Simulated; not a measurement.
Geometry relaxation of C (part 1 of 3)

The run: geometry relaxation of C (slab, 16 atoms in the cell). Method and program: DFT PBEsol, scalar-relativistic, plane waves, PAW, no spin polarisation.

The structure derives from an entry of the Crystallography Open Database. The input holds or restrains some coordinates. Forces given for the steps count only the free coordinates. It belongs to a series of runs on one base structure; here: lower part held, upper part relaxed from the bulk's places. Figures and captions count atoms from 1; the log counts them from 0 in places.

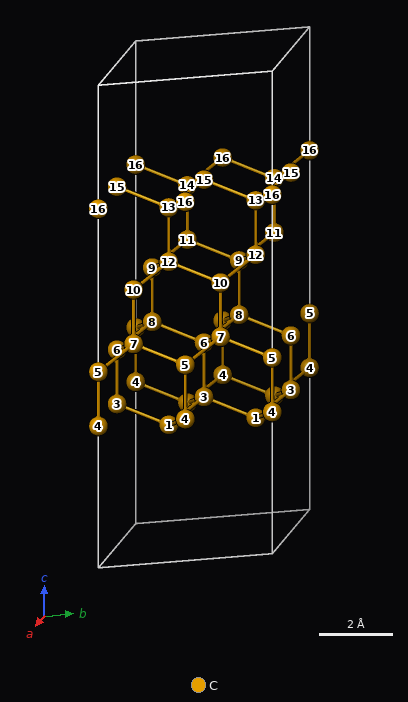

*The starting structure (ball-and-stick view of the 1 × 2 repeat of the cell, with the vacuum cut short, seen slightly off an axis; atoms are numbered from 1 in the order of the input). An atom can appear more than once, as a periodic image.*

Near neighbours in the periodic cell (some may lie outside the picture): C has 3 C at 1.54 Å; C has 4 C at 1.54 Å.

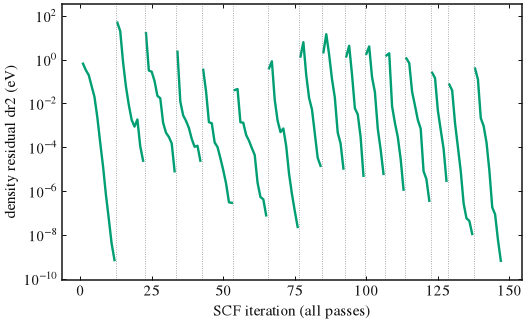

*Convergence of the self-consistent field: density residual dr2 against the SCF iteration. The dotted lines part the SCF passes of the relaxation: geometry steps, rejected trials and re-solves on a re-selected basis.*

The 16 passes take 6 to 12 iterations each, 147 in all.

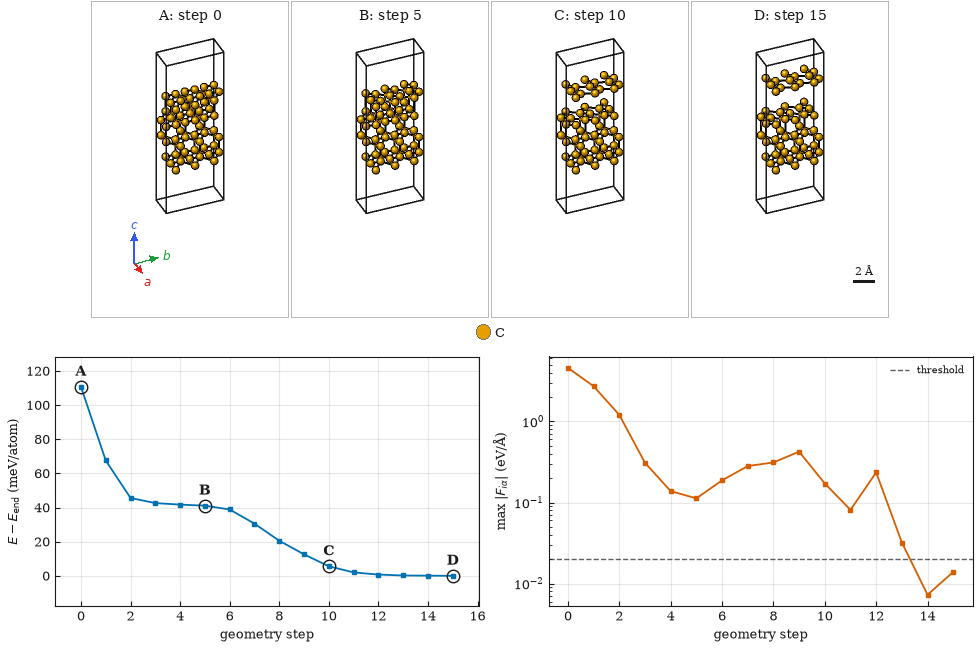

*Frames of the restrained relaxation (ball-and-stick view of the 1 × 3 repeat of the cell, with the vacuum cut short (origin shifted), seen slightly off an axis) above the curves, on which the letters mark them (the first geometry is step 0 here and step 1 in the log).*

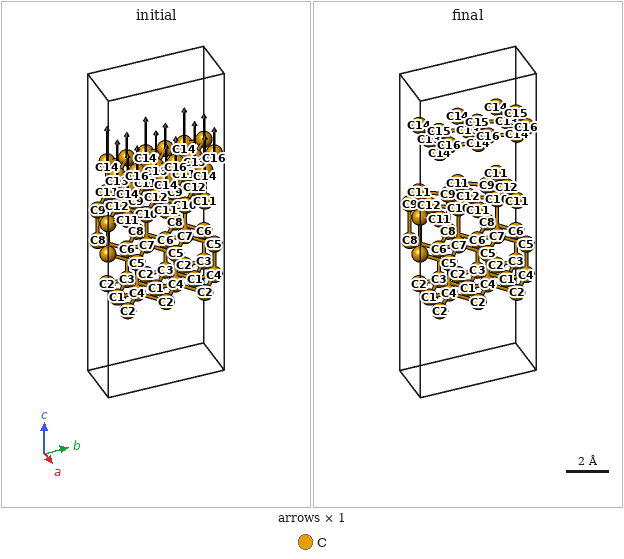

*Before (left) and after (right) the restrained relaxation, at one scale (ball-and-stick view of the 1 × 3 repeat of the cell, with the vacuum cut short (origin shifted), seen slightly off an axis). The black arrows give the displacements, at true length.*

The largest moves, 1.84 Å, are those of C13 and C14. The lattice vectors keep their values. Among the contacts that change: C11–C14 1.539 → 3.357 Å, C7–C10 1.539 → 1.866 Å, C13–C15 1.539 → 1.451 Å, C10–C11 1.539 → 1.466 Å. Bonds break: C11–C14 (1.54 → 3.36 Å), C12–C13 (1.54 → 3.36 Å). Among the angles that change: C7–C10–C11 109.5° → 98.2°, C15–C14–C16 109.5° → 120.0°, C11–C10–C12 109.5° → 118.0°. The energy falls by 111 meV per atom in 15 geometry steps. The largest force component goes from 4.6 to 0.014 eV/Å. (Atoms are counted from 1 in the order of the input.)

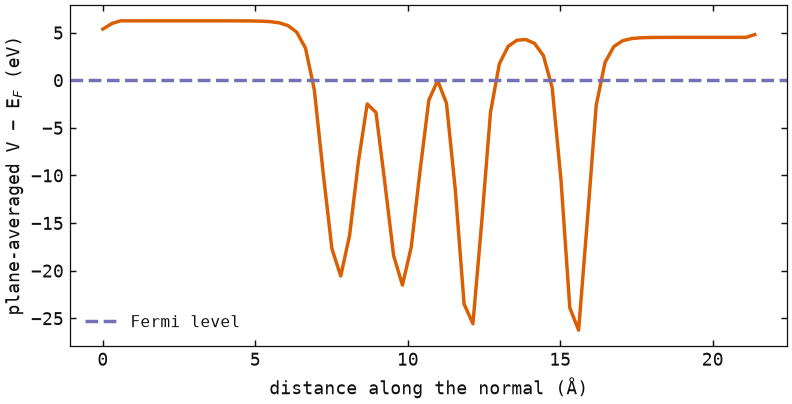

*Plane average of the electrostatic potential energy of an electron across the cell, from the Fermi level.*

The vacuum level lies 4.50 eV above the Fermi level on the upper side and 6.24 eV on the lower.

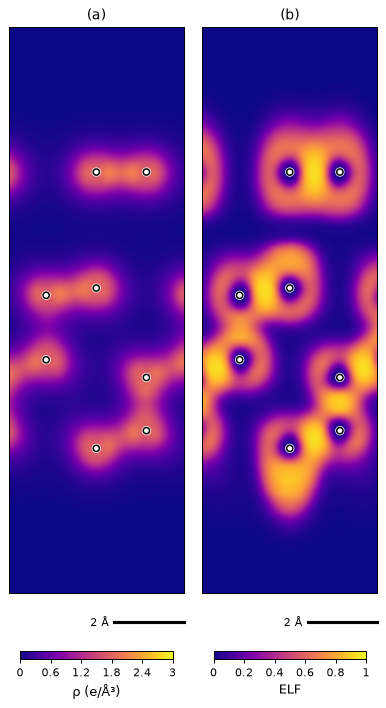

*(a) valence charge density (pseudo); (b) ELF on the (11̄0) plane of the calculation cell, a cut from vacuum to vacuum. Circles mark the nuclei in the plane (C).*

The section cuts through C sites. C–C (1.45 Å): ρ is about 1.9 e/Å³ halfway; the ELF peaks at about 0.95 between the atoms (localised, shared-pair bonding). C–C (1.54 Å): ρ at the midpoint is about 1.6 e/Å³; the ELF peaks at about 0.95 between the atoms (a shared electron pair). The density dies away to nearly zero in the vacuum. In a PAW calculation such maps are meaningful between the atoms, not at the nuclei.

The input that produced these results follows, with the program's output.

Input file
```yaml
crystal:
  lattice:
    - [5.0258452082, 0.0, 0.0]
    - [-1.2564613021, 2.1762548129, 0.0]
    - [0.0, 0.0, 21.6683263218]
  atoms:
    - { symbol: C, position: [0.6666666667, 0.6666666667, 0.346127333] }
    - { symbol: C, position: [0.1666666667, 0.6666666667, 0.346127333] }
    - { symbol: C, position: [0.5, 0.0, 0.369800051] }
    - { symbol: C, position: [0.0, 0.0, 0.369800051] }
    - { symbol: C, position: [0.0, 0.0, 0.440818205] }
    - { symbol: C, position: [0.5, 0.0, 0.440818205] }
    - { symbol: C, position: [0.8333333333, 0.3333333333, 0.464490923] }
    - { symbol: C, position: [0.3333333333, 0.3333333333, 0.464490923] }
    - { symbol: C, position: [0.3333333333, 0.3333333333, 0.535509077] }
    - { symbol: C, position: [0.8333333333, 0.3333333333, 0.535509077] }
    - { symbol: C, position: [0.1666666667, 0.6666666667, 0.559181795] }
    - { symbol: C, position: [0.6666666667, 0.6666666667, 0.559181795] }
    - { symbol: C, position: [0.6666666667, 0.6666666667, 0.630199949] }
    - { symbol: C, position: [0.1666666667, 0.6666666667, 0.630199949] }
    - { symbol: C, position: [0.5, 0.0, 0.653872667] }
    - { symbol: C, position: [0.0, 0.0, 0.653872667] }
basis:
  ecutwfc: 420
kpoints:
  mp_grid: { grid: [6, 12, 1] }
hamiltonian:
  xc: pbesol
scf:
  occupations: { method: gaussian, width: 0.05 }
output:
  forces: true
  eigenvalues: true
  write_density: true
  write_potential: true
  elf: true
  volumetric_format: npy
relax:
  adjacent_minimum: "off"
  f_tol: 0.02
  max_steps: 90
  constraints: [{ sites: [0, 1, 2, 3, 4, 5, 6, 7] }]
efield:
  axis: 3
  dipole_correction: true
  ramp_width: 0.04
```

Command:
```bash
dft run input.yaml --threads 2 --pin off --max-ram 5120MiB --backend cpu --events-out ev --progress --plain --runs-dir out
```

Log
```
Engine: dft, aarch64-unknown-linux-gnu
Pseudopotentials: kind: paw
Pseudopotential: C, paw, valence charge 4, recommended cutoff 420 eV (normal), C.paw
Functional definition: PBEsol
  exchange = pbesol_x
  correlation = pbesol_c
Crystal: 16 atoms, lattice volume = 236.998 Å³
Basis set: ecut = 420 eV, 4639 PW (Γ), exchange–correlation on 72×36×300 points (8 copies of the dense FFT grid, shifted against one another)
Bands: 48, of which v1, the nominal top of the filled ones, is band 32 counted from 1 (31 counted from 0)
Symmetry: 4 space group operations
k-points: 25 of 72 (time reversal used)
Non-local potential: C, projectors of the file, l = 0: 2, l = 1: 2, l = 2: 1
PAW form: soft (Blöchl's): semilocal exchange-correlation on the pseudo side does not see the compensation charge
PAW frozen core: C, regenerated for the run's functional, and the local potential with it (the file was generated under x = pbe(κ = 0.804, μ = 0.2195149727645171), c = pbe(β = 0.06672455060314922))
PAW one-centre angular grid: C, 110 points (default); XC on 64 Gauss nodes
Initial density: superposition of atomic densities (neutral atoms: chi_scale 0, normalization atom), corrected by the library's trained network
Initial wavefunctions: pseudopotential atomic-orbital guess
Functional: x = pbesol(κ = 0.804, μ = 0.12345679012345678), c = pbesol(β = 0.046)
SCF iter   1: F=—  HF=-3936.632453 eV  |F-HF|=—  |Δ(HF+E_count)|=         —  Δρ=1.16e-2  dr2=6.49e-1  ethr=1.77e-3  p=0.000 e·Å  D=9.14e-14 V/Å  ΔV_dip=-0.00 eV  dr2_dipole=2.21e-10  V_vac-E_F(+/−)=6.45/6.45 eV  ⟨swp⟩=12.2  Hψ=8691  notcnv=0  defer=132
efield: sawtooth ramp at fractional position 0.9800 (placed from the atoms, in the widest stretch of the axis that holds none; the zero of the levels goes with the place), width 0.0400; the density the first Hamiltonian is built on has a dipole p = 0.000 e·Å; the dipole correction subtracts the counter field D = 9.14e-14 V/Å, which shifts the + side's vacuum level by -0.00 eV against the − side's; the planar-averaged density in the ramp window peaks in size at 9.0e-5 e/Å³
preconditioner: auto → LDOS  [metal: Δε(μ)=0.010 eV  Ē_g=15.542 eV  σ=0.050 eV  W_gap=0.11  n_scr=36 (ndim 8)  ℏωp=19.3 eV  f_vac=0.540  D(μ)=21.45/eV (n_scr^D=272)  β→1.0]
SCF iter   2: F=—  HF=-3936.564128 eV  |F-HF|=—  |Δ(HF+E_count)|=   6.83e-2  Δρ=6.20e-3  dr2=3.29e-1  ethr=1.01e-3  p=0.000 e·Å  D=5.98e-6 V/Å  ΔV_dip=-0.00 eV  dr2_dipole=9.75e-10  V_vac-E_F(+/−)=6.29/6.29 eV  ⟨swp⟩=3.0  Hψ=1735  notcnv=0  defer=231
SCF iter   3: F=—  HF=-3936.544600 eV  |F-HF|=—  |Δ(HF+E_count)|=   1.95e-2  Δρ=4.66e-3  dr2=1.95e-1  ethr=5.13e-4  p=0.000 e·Å  D=3.37e-6 V/Å  ΔV_dip=-0.00 eV  dr2_dipole=2.12e-8  V_vac-E_F(+/−)=6.07/6.07 eV  ⟨swp⟩=2.1  Hψ=1110  notcnv=0  defer=234
SCF iter   4: F=—  HF=-3936.534140 eV  |F-HF|=—  |Δ(HF+E_count)|=   1.05e-2  Δρ=2.45e-3  dr2=6.19e-2  ethr=3.04e-4  p=-0.000 e·Å  D=-2.99e-6 V/Å  ΔV_dip=0.00 eV  dr2_dipole=2.59e-7  V_vac-E_F(+/−)=5.81/5.81 eV  ⟨swp⟩=2.5  Hψ=1375  notcnv=0  defer=234
SCF iter   5: F=—  HF=-3936.528836 eV  |F-HF|=—  |Δ(HF+E_count)|=   5.30e-3  Δρ=1.29e-3  dr2=2.00e-2  ethr=9.67e-5  p=-0.000 e·Å  D=-3.12e-6 V/Å  ΔV_dip=0.00 eV  dr2_dipole=3.81e-7  V_vac-E_F(+/−)=5.77/5.77 eV  ⟨swp⟩=2.4  Hψ=1436  notcnv=0  defer=217
SCF iter   6: F=—  HF=-3936.527082 eV  |F-HF|=—  |Δ(HF+E_count)|=   1.75e-3  Δρ=5.63e-4  dr2=2.33e-3  ethr=3.12e-5  p=-0.000 e·Å  D=-1.52e-6 V/Å  ΔV_dip=0.00 eV  dr2_dipole=1.05e-6  V_vac-E_F(+/−)=5.88/5.88 eV  ⟨swp⟩=3.0  Hψ=1542  notcnv=0  defer=216
SCF iter   7: F=—  HF=-3936.526990 eV  |F-HF|=—  |Δ(HF+E_count)|=   9.17e-5  Δρ=2.79e-4  dr2=1.65e-4  ethr=3.64e-6  p=0.000 e·Å  D=2.51e-6 V/Å  ΔV_dip=-0.00 eV  dr2_dipole=1.03e-6  V_vac-E_F(+/−)=5.95/5.95 eV  ⟨swp⟩=3.0  Hψ=2046  notcnv=0  defer=216
SCF iter   8: F=—  HF=-3936.526967 eV  |F-HF|=—  |Δ(HF+E_count)|=   2.30e-5  Δρ=7.26e-5  dr2=1.33e-5  ethr=2.58e-7  p=0.000 e·Å  D=7.15e-7 V/Å  ΔV_dip=-0.00 eV  dr2_dipole=7.76e-8  V_vac-E_F(+/−)=5.97/5.97 eV  ⟨swp⟩=2.4  Hψ=1975  notcnv=0  defer=216
iter 9 did not close the SCF: its close was put off until two iterations running show no level that it waits for move by more than its bar (scf_convergence_deferred on its scf_iter line)
SCF iter   9: F=-3936.526977 eV  HF=-3936.526977 eV  |F-HF|=4.19e-9  |Δ(HF+E_count)|=   9.68e-6  Δρ=1.71e-5  dr2=6.84e-7  ethr=1.56e-8  p=0.000 e·Å  D=6.26e-7 V/Å  ΔV_dip=-0.00 eV  dr2_dipole=2.69e-8  V_vac-E_F(+/−)=5.97/5.97 eV  ⟨swp⟩=34.6  Hψ=16054  notcnv=0
iter 10 did not close the SCF: its close was put off until two iterations running show no level that it waits for move by more than its bar (scf_convergence_deferred on its scf_iter line)
SCF iter  10: F=-3936.526977 eV  HF=-3936.526977 eV  |F-HF|=1.56e-7  |Δ(HF+E_count)|=   1.33e-7  Δρ=5.00e-6  dr2=5.45e-8  ethr=1.07e-9  p=0.000 e·Å  D=2.37e-7 V/Å  ΔV_dip=-0.00 eV  dr2_dipole=2.26e-9  V_vac-E_F(+/−)=5.97/5.97 eV  ⟨swp⟩=18.7  Hψ=10899  notcnv=0
iter 11 did not close the SCF: its close was put off until two iterations running show no level that it waits for move by more than its bar (scf_convergence_deferred on its scf_iter line)
SCF iter  11: F=-3936.526977 eV  HF=-3936.526977 eV  |F-HF|=4.25e-8  |Δ(HF+E_count)|=   1.37e-7  Δρ=1.33e-6  dr2=4.00e-9  ethr=8.51e-11  p=0.000 e·Å  D=2.14e-7 V/Å  ΔV_dip=-0.00 eV  dr2_dipole=5.31e-11  V_vac-E_F(+/−)=5.97/5.97 eV  ⟨swp⟩=20.4  Hψ=10169  notcnv=0
SCF iter  12: F=-3936.526977 eV  HF=-3936.526977 eV  |F-HF|=4.60e-9  |Δ(HF+E_count)|=   3.93e-8  Δρ=5.32e-7  dr2=7.05e-10  ethr=6.26e-12  p=0.000 e·Å  D=1.26e-7 V/Å  ΔV_dip=-0.00 eV  dr2_dipole=6.43e-12  V_vac-E_F(+/−)=5.97/5.97 eV  ⟨swp⟩=11.6  Hψ=8805  notcnv=0
SCF 1 converged in 12 iterations: F = -3936.526977 eV  dr2 = 7.05e-10
  greatest PAW one-centre occupation: 0.653 electrons in one spin orbital (limit 2), on the C atom at site 1 (counted from 0), in its partial waves of l = 0
relax step   1: F+E_penalty+E_count = -3936.52697747 eV  Δ(F+E_penalty+E_count) = +0.000e0 eV  max|allowed force component| = 4.591e0 eV/Å  Δτ_max = 0.0000 Å  (12 SCF iters, dr2 threshold 1.00e-5 eV, accepted)
Initial density: handed on by an earlier stage of this run
Initial wavefunctions: those handed on with the density
```

The PBEsol relaxation behind this (16 atoms in its input) took 5.7 min on 2 threads of Arm Neoverse V1, with a peak memory of 0.62 GiB. The host was shared with other jobs. The program was a development build.
